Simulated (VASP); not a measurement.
# CmAs: a set of VASP runs, part 2 of 3

Several runs on CmAs, each with its own level, job or cell. Left out of this account: 3 further runs (bands with LAK and optics: it ended without a result to show; vcrelax: its energy ran away). The start is a cell from a database of measured crystal structures.

VASP 6.6.1, plane waves and PAW; the level of theory is named at each step.

Still holding for the runs below: The cell holds one magnetic atom, so no antiferromagnetic order fits into it. The k-mesh is coarse for a metal.

So far, pressure (GPa): step 2 (reference run) 0.485.

## (3) Self-consistent run (LDA, through ASE), changed input

This step: LDA, spin-polarised from a ferromagnetic start (one magnetic atom a cell); plane waves and PAW (Cm, As) (VASP 6.6.1).

A single point gives energy, forces and stress at these settings. LDA, the lowest rung, knows the local density alone. Some settings are moved from the usual, to see what they do.

File run.py:

```python
import numpy as np
from ase.calculators.vasp import Vasp
from ase import Atoms
from ase.dft.bandgap import bandgap

atoms = Atoms(['Cm', 'As'],
              cell=[[0.0, 2.9505, 2.9505], [2.9505, 0.0, 2.9505], [2.9505, 2.9505, 0.0]],
              scaled_positions=[[0.5, 0.5, 0.5], [0.0, 0.0, 0.0]],
              pbc=True)

calc = Vasp(
    xc='lda',
    pp='LDA',
    prec='Accurate',
    encut=350,
    ediff=1e-06,
    nelm=100,
    ismear=0,
    sigma=0.1,
    lreal=False,
    algo='Normal',
    ispin=2,
    lmaxmix=6,
    lorbit=11,
    lwave=False,
    lcharg=False,
    isif=2,
    pp_version='64',
    setups={'Cm': '', 'As': ''},
    kpts=(7, 7, 7),
    gamma=True,
    txt='vasp.out',
    magmom=[7.0, 0.0],
)
atoms.calc = calc

print("energy (eV):", round(atoms.get_potential_energy(), 6))
print("Fermi level (eV):", round(calc.get_fermi_level(), 4))
print("forces (eV/A):")
print(np.round(atoms.get_forces(), 4))
print("stress (GPa, Voigt, tension positive):", np.round(atoms.get_stress() * 160.21766, 3))
print("magnetic moment (muB):", round(atoms.get_magnetic_moment(), 3))
gap, p1, p2 = bandgap(calc, direct=False)
print("gap on the mesh (eV):", round(gap, 4))
```

Potentials, in the order of the species: Cm and As (LDA family, release 64).

Run with:

```bash
$ export ASE_VASP_COMMAND="mpirun -np 1 vasp_std"
$ python run.py
```

The program printed:

```text
energy (eV): -25.97084
Fermi level (eV): 7.3234
forces (eV/A):
[[-0.  0.  0.]
 [ 0. -0. -0.]]
stress (GPa, Voigt, tension positive): [ 5.541  5.541  5.541 -0.    -0.     0.   ]
magnetic moment (muB): 6.948
gap on the mesh (eV): 0.0
```

The job ended after 87 s (1 MPI rank of AMD EPYC 7R43, shared host; peak memory 0.14 GiB).

ASE turned this into the INCAR:

```
ENCUT = 350.000000
SIGMA = 0.100000
EDIFF = 1.00e-06
ALGO = Normal
PREC = Accurate
ISIF = 2
ISMEAR = 0
ISPIN = 2
LMAXMIX = 6
LORBIT = 11
NELM = 100
MAGMOM = 1*7.0000 1*0.0000
LCHARG = .FALSE.
LWAVE = .FALSE.
LREAL = .FALSE.
```

ASE turned this into the KPOINTS:

```
KPOINTS created by Atomic Simulation Environment
0
Gamma
7 7 7
0 0 0
```

VASP's own log, vasp.out:

```text
[banner, memory and clock lines left out]
running    1 mpi-ranks, on    1 nodes
 distrk:  each k-point on    1 cores,    1 groups
 distr:  one band on    1 cores,    1 groups

 POSCAR found type information on POSCAR CmAs
 POSCAR found :  2 types and       2 ions
 LDA part: xc-table for (Slater(with rela. corr.)+CA(PZ))
 , standard interpolation
 POSCAR, INCAR and KPOINTS ok, starting setup
 FFT: planning ... GRIDC
 FFT: planning ... GRID_SOFT
 FFT: planning ... GRID
 WAVECAR not read
 entering main loop
       N       E                     dE             d eps       ncg     rms          rms(c)
DAV:   1     0.127146783954E+03    0.12715E+03   -0.87871E+03  1536   0.115E+03
DAV:   2    -0.115413359876E+02   -0.13869E+03   -0.13271E+03  1781   0.239E+02
DAV:   3    -0.298874807396E+02   -0.18346E+02   -0.18040E+02  1717   0.898E+01
DAV:   4    -0.313451209654E+02   -0.14576E+01   -0.14482E+01  2755   0.195E+01
DAV:   5    -0.313558128470E+02   -0.10692E-01   -0.10690E-01  1764   0.163E+00    0.283E+01
DAV:   6    -0.100357423262E+03   -0.69002E+02   -0.10801E+03  2657   0.167E+02    0.127E+02
DAV:   7    -0.354564213179E+02    0.64901E+02   -0.59004E+01  2175   0.515E+01    0.591E+01
DAV:   8    -0.238484758263E+02    0.11608E+02   -0.14630E+02  2120   0.698E+01    0.217E+01
DAV:   9    -0.249838059515E+02   -0.11353E+01   -0.35559E+00  2033   0.126E+01    0.189E+01
DAV:  10    -0.260392952707E+02   -0.10555E+01   -0.93277E-01  2351   0.118E+01    0.118E+01
DAV:  11    -0.266764769394E+02   -0.63718E+00   -0.11707E+00  2313   0.121E+01    0.700E+00
DAV:  12    -0.265621125770E+02    0.11436E+00   -0.14210E-01  1968   0.313E+00    0.519E+00
DAV:  13    -0.264773536557E+02    0.84759E-01   -0.15385E-02  2298   0.138E+00    0.447E+00
DAV:  14    -0.260613668536E+02    0.41599E+00   -0.37581E-01  2039   0.778E+00    0.386E+00
DAV:  15    -0.260238286638E+02    0.37538E-01   -0.58295E-02  2368   0.217E+00    0.360E+00
DAV:  16    -0.260120191138E+02    0.11810E-01   -0.57567E-03  2408   0.848E-01    0.324E+00
DAV:  17    -0.260063293065E+02    0.56898E-02   -0.21864E-03  1953   0.579E-01    0.297E+00
DAV:  18    -0.260015601309E+02    0.47692E-02   -0.13764E-03  2114   0.421E-01    0.264E+00
DAV:  19    -0.259710385710E+02    0.30522E-01   -0.11758E-01  1802   0.460E+00    0.117E+00
DAV:  20    -0.259739137176E+02   -0.28751E-02   -0.88165E-03  2087   0.912E-01    0.219E-01
DAV:  21    -0.259730217846E+02    0.89193E-03   -0.13424E-03  2514   0.420E-01    0.404E-01
DAV:  22    -0.259723387417E+02    0.68304E-03   -0.71990E-04  1991   0.360E-01    0.290E-01
DAV:  23    -0.259721245622E+02    0.21418E-03   -0.30920E-04  2278   0.199E-01    0.141E-01
DAV:  24    -0.259720373737E+02    0.87189E-04   -0.10196E-04  2346   0.132E-01    0.612E-02
DAV:  25    -0.259720022671E+02    0.35107E-04   -0.84578E-05  1936   0.122E-01    0.214E-02
DAV:  26    -0.259720023958E+02   -0.12869E-06   -0.14063E-05  2157   0.255E-02    0.145E-02
DAV:  27    -0.259720006895E+02    0.17064E-05   -0.94683E-07  1141   0.144E-02    0.831E-03
DAV:  28    -0.259719996595E+02    0.10300E-05   -0.71645E-07   942   0.107E-02    0.551E-03
DAV:  29    -0.259719985354E+02    0.11241E-05   -0.29169E-06  1536   0.225E-02    0.214E-03
DAV:  30    -0.259719985289E+02    0.64897E-08   -0.81923E-07   980   0.748E-03
   1 F= -.25971999E+02 E0= -.25970840E+02  d E =-.231687E-02  mag=     6.9480
```

From OUTCAR (step 3):

```text
The static configuration has the point symmetry O_h .

 Found     20 irreducible k-points:

   k-points           NKPTS =     20   k-points in BZ     NKDIM =     20   number of bands    NBANDS=     19

   ENCUT  =  350.0 eV  25.72 Ry    5.07 a.u.   6.37  6.37  6.37*2*pi/ulx,y,z

   NELECT =      23.0000    total number of electrons

 E-fermi :   7.3234

 spin component 1
 k-point     1 :       0.0000    0.0000    0.0000
  band No.  band energies     occupation
    ...
      8       4.3637      1.00000
      9       4.7290      1.00000
     10       4.9704      1.00000
     11       4.9704      1.00000
     12       4.9704      1.00000
     13       8.3250      0.00000
     14       8.3250      0.00000
     15       8.3250      0.00000
     16       8.4565      0.00000
     17       8.4565      0.00000
    ...

 k-point     2 :       0.1429    0.0000    0.0000
  band No.  band energies     occupation
    ...
     11       4.9276      1.00000
     12       4.9721      1.00000
     13       6.5912      1.00000
     14       7.1148      0.99841
     15       7.1148      0.99841
     16       8.8117      0.00000
     17       8.8117      0.00000
     18       8.8765      0.00000
     19      10.9769      0.00000

 k-point     3 :       0.2857    0.0000    0.0000
  band No.  band energies     occupation
    ...
     11       4.8496      1.00000
     12       4.9753      1.00000
     13       5.3294      1.00000
     14       5.9320      1.00000
     15       5.9320      1.00000
     16       9.4130      0.00000
     17       9.7830      0.00000
     18       9.7830      0.00000
     19      13.4108      0.00000

 k-point     4 :       0.4286    0.0000    0.0000
  band No.  band energies     occupation
    ...
     11       4.8045      1.00000
     12       4.9781      1.00000
     13       4.9972      1.00000
     14       5.1523      1.00000
     15       5.1523      1.00000
     16      10.5272      0.00000
     17      10.9148      0.00000
     18      10.9148      0.00000
     19      12.3267      0.00000

  Total       -1.7765098     -1.7765098     -1.7765098      0.0000000      0.0000000      0.0000000
  in kB      -55.4065805    -55.4065805    -55.4065805      0.0000000      0.0000000      0.0000000
  external PRESSURE =     -55.4065805 kB  Pullay stress =       0.0000000 kB

  energy-cutoff  :      350.00
  volume of cell :       51.37
      direct lattice vectors                 reciprocal lattice vectors
     0.000000000  2.950500000  2.950500000    -0.169462803  0.169462803  0.169462803
     2.950500000  0.000000000  2.950500000     0.169462803 -0.169462803  0.169462803
     2.950500000  2.950500000  0.000000000     0.169462803  0.169462803 -0.169462803

  FREE ENERGIE OF THE ION-ELECTRON SYSTEM (eV)
  ---------------------------------------------------
  free  energy   TOTEN  =       -25.9719985289 eV

  energy  without entropy=      -25.9696816620  energy(sigma->0) =      -25.97084010

 total charge
# of ion       s       p       d       f       tot
--------------------------------------------------
    1        2.154   6.233   0.750   7.000  16.137
    2        1.218   1.631   0.019   0.000   2.869
--------------------------------------------------
tot          3.372   7.864   0.769   7.000  19.005

 magnetization (x)
# of ion       s       p       d       f       tot
--------------------------------------------------
    1        0.012  -0.150   0.147   6.621   6.630
    2       -0.008  -0.059   0.009   0.000  -0.058
--------------------------------------------------
tot          0.003  -0.209   0.156   6.621   6.572

[... 5 parts as in an earlier step ...]

[... 10 further parts left out ...]
```

At this level the cell is under a tension of 5.5 GPa, so at these settings it is away from equilibrium.

Numbers from this step:

```yaml
scf_cycles: 30
irreducible_k_points: 20
free_energy_toten: -25.97 eV
energy_at_zero_smearing: -25.97 eV
fermi_energy: 7.323 eV
pressure: -5.541 GPa
moment_of_the_cell_from_the_last_line_of_the_log: 6.948 μB
```

Spin moment in the PAW sphere by atom:

```tsv
atom	spin moment in the PAW sphere (μB)
Cm1	6.63
As2	-0.06
```

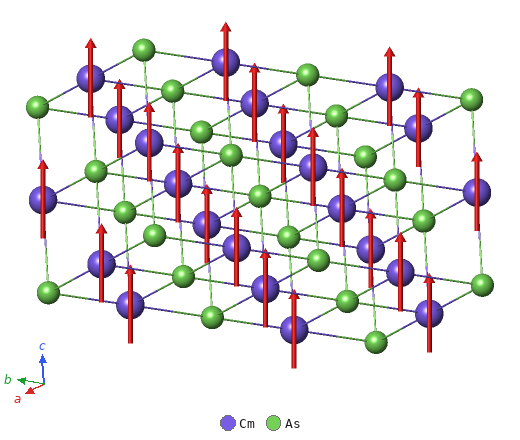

Spin moment in the PAW sphere as arrows, the longest 6.63 μB. Up and down stand for the sign. Arrows give size and sign along the axis of quantisation, drawn up and down the page. 1×2×1 conventional cells are drawn. Some periodic images of atoms are drawn too.

The pressure is -5.54 GPa and the largest force 0.000 eV/Å, so the cell is not at a minimum at these settings.

## (4) Full relaxation (PBE + rVV10 + U, through ASE)

This step: PBE with rVV10, DFT+U (Cm f 4 eV), spin-polarised from a ferromagnetic start (one magnetic atom a cell); plane waves and PAW (Cm, As) (VASP 6.6.1).

Properties are meant for the cell that this level of theory prefers, so cell and atoms are relaxed first (ISIF = 3) until forces and stress are small; EDIFFG sets the threshold. LUSE_VDW switches on a nonlocal correlation term for dispersion. A Hubbard U penalises fractional filling of the localised shell, which semilocal functionals favour.

File run.py:

```python
import numpy as np
from ase.calculators.vasp import Vasp
from ase.io import read

atoms = read('CmAs.cif')

calc = Vasp(
    xc='pbe',
    pp='PBE',
    prec='Accurate',
    encut=400,
    ediff=1e-06,
    nelm=100,
    ismear=0,
    sigma=0.05,
    lreal=False,
    algo='Normal',
    luse_vdw=True,
    bparam=10.0,
    cparam=0.0093,
    ispin=2,
    ldau=True,
    ldautype=2,
    ldaul=[3, -1],
    ldauu=[4.0, 0.0],
    ldauj=[0.0, 0.0],
    ldauprint=1,
    lasph=True,
    lmaxmix=6,
    lorbit=11,
    lwave=False,
    lcharg=False,
    ibrion=2,
    nsw=60,
    isif=3,
    ediffg=-0.01,
    pp_version='64',
    setups={'Cm': '', 'As': ''},
    kpts=(7, 7, 7),
    gamma=True,
    txt='vasp.out',
    custom={'IVDW_NL': '2'},
    magmom=[7.0, 0.0],
)
atoms.calc = calc

print("energy (eV):", round(atoms.get_potential_energy(), 6))
print("Fermi level (eV):", round(calc.get_fermi_level(), 4))
print("forces (eV/A):")
print(np.round(atoms.get_forces(), 4))
print("stress (GPa, Voigt, tension positive):", np.round(atoms.get_stress() * 160.21766, 3))
print("magnetic moment (muB):", round(atoms.get_magnetic_moment(), 3))
print("cell (A, degrees):", np.round(atoms.cell.cellpar(), 4))
print("volume (A^3):", round(atoms.get_volume(), 4))
print("positions:")
print(np.round(atoms.get_scaled_positions(), 5))
```

File CmAs.cif:

```cif
data_CmAs
_cell_length_a 4.17263712
_cell_length_b 4.17263712
_cell_length_c 4.17263712
_cell_angle_alpha 60.00000000
_cell_angle_beta 60.00000000
_cell_angle_gamma 60.00000000
_space_group_name_H-M_alt 'P1'
_space_group_name_Hall 'P 1'
_space_group_IT_number 1
loop_
_space_group_symop_operation_xyz
'x,y,z'
loop_
_atom_site_label
_atom_site_type_symbol
_atom_site_symmetry_multiplicity
_atom_site_Wyckoff_symbol
_atom_site_fract_x
_atom_site_fract_y
_atom_site_fract_z
_atom_site_occupancy
Cm1 Cm 1 a 0.5000000000 0.5000000000 0.5000000000 1
As1 As 1 a 0.0000000000 0.0000000000 0.0000000000 1
```

The projector-augmented-wave data sets are Cm and As (PBE family, release 64).

The program printed:

```text
energy (eV): -23.851436
Fermi level (eV): 7.1431
forces (eV/A):
[[-0. -0.  0.]
 [ 0.  0.  0.]]
stress (GPa, Voigt, tension positive): [ 0.003  0.003  0.003 -0.    -0.    -0.   ]
magnetic moment (muB): 6.983
cell (A, degrees): [ 4.198  4.198  4.198 60.    60.    60.   ]
volume (A^3): 52.3144
positions:
[[0.5 0.5 0.5]
 [0.  0.  0. ]]
```

The job ended after 3.9 min (1 MPI rank; peak memory 0.27 GiB).

The INCAR that ASE wrote:

```
ENCUT = 400.000000
SIGMA = 0.050000
BPARAM = 10.000000
CPARAM = 0.009300
EDIFF = 1.00e-06
EDIFFG = -1.00e-02
ALGO = Normal
GGA = PE
PREC = Accurate
IBRION = 2
ISIF = 3
ISMEAR = 0
ISPIN = 2
LDAUPRINT = 1
LDAUTYPE = 2
LMAXMIX = 6
LORBIT = 11
NELM = 100
NSW = 60
LDAUL = 3 -1
MAGMOM = 1*7.0000 1*0.0000
LDAUU = 4.0 0.0
LDAUJ = 0.0 0.0
LASPH = .TRUE.
LCHARG = .FALSE.
LDAU = .TRUE.
LUSE_VDW = .TRUE.
LWAVE = .FALSE.
LREAL = .FALSE.
IVDW_NL = 2  # <Custom ASE key>
```

The KPOINTS that ASE wrote:

```
KPOINTS created by Atomic Simulation Environment
0
Gamma
7 7 7
0 0 0
```

(Continued in part 3 of 3.)

[Lines on the potential files, build, host, timing and source positions are cut from VASP's logs without a mark.]

[Logs are printed without paths, hosts, clocks, repeated set-up lines and the standing remarks that a program may print on its own settings, such as how far it seeks lower states.]

[Hosts, paths, dates, database ids (printed as entryN), source tags and the programs' standing remarks are cut or masked in the printed files.]

[A measured line is paired with the nearest computed mode of its activity, which favours agreement.]

[In band tables of VASP the shares of atoms and orbitals are scaled to a sum of 1 inside the atoms' spheres.]
